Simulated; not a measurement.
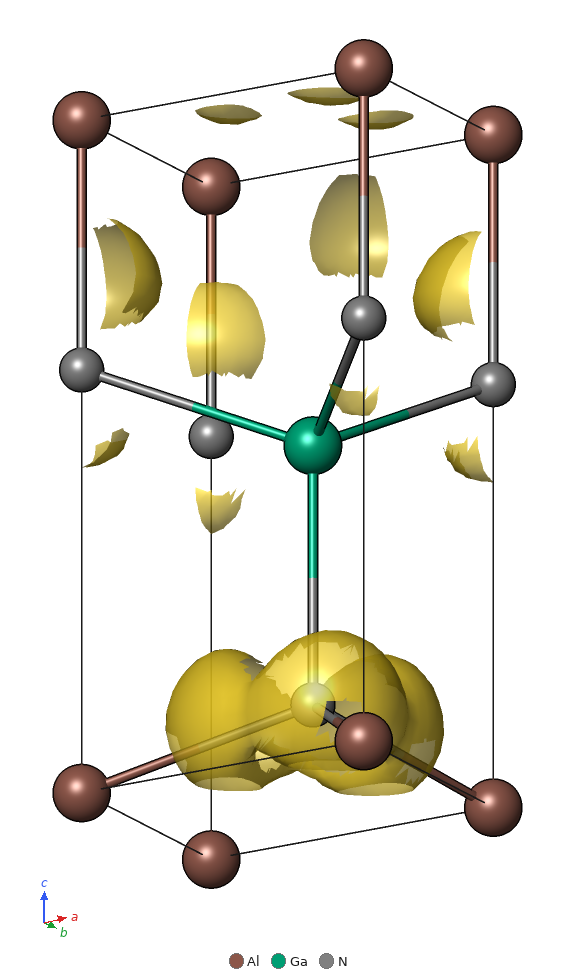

The picture shows: AlGaN2. Density of the crystal less the densities of its Al sublattice and of the rest (Ga and N), each computed alone with the atoms in place (the rest with spin, the Al sublattice without): yellow surfaces at +0.1, none at −0.1 e/Å³, in the conventional cell seen at an oblique angle (the regions close to the nuclei are left out). Cores are masked to 0.8 Å (Al), 0.8 Å (Ga) and 0.6 Å (N).

Space group P3m1. The cell comes from a database of computed structures, not from a measurement.

These are results of DFT r2SCAN, scalar-relativistic, plane waves, PAW, not measurements.

Core electrons are frozen (PAW), so the fields are smoothed inside the atomic spheres.

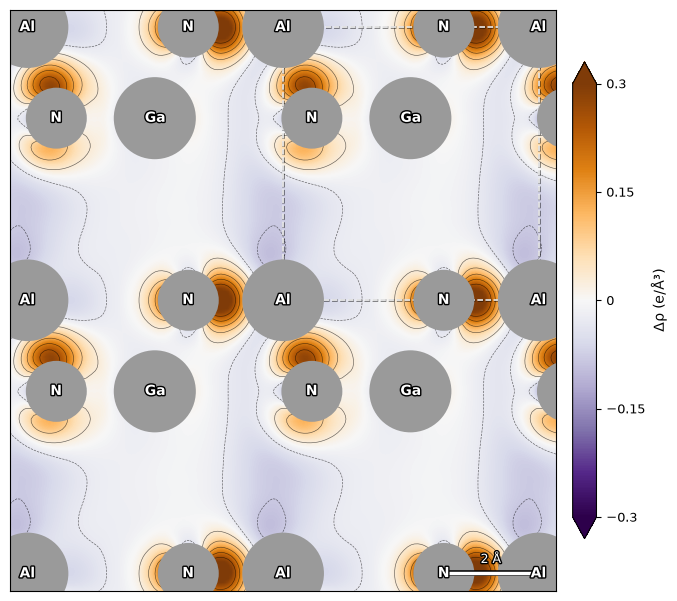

Second picture: a map on the (110) plane of the conventional cell, with grey discs over the atomic cores.

Q: How does charge move when the Al sublattice is put in?

A: Over the whole cell, outside the masked cores, the largest gain lies at the edge of the masked core of N, and the largest loss, 0.09 e/Å³, lies 0.9 Å from an aluminium nucleus.
About 0.8 e is rearranged for each Al atom.
By Bader's partition Al carries +2.48 e, so it gives electrons to the rest.

Q: How much energy binds the Al sublattice to the rest, with both frozen?

A: E(crystal) − E(Al sublattice) − E(rest) is −10.4 eV for each Al atom (negative: bound). The references are the frozen sublattices, not the elements, so this isn't a formation energy. A moment in a sublattice run without spin would make it less negative.

Run times: 47 s (whole crystal), 64 s (the rest) and 5.2 s (sublattice Al), on 2 threads of Arm Neoverse N1, on a shared host.
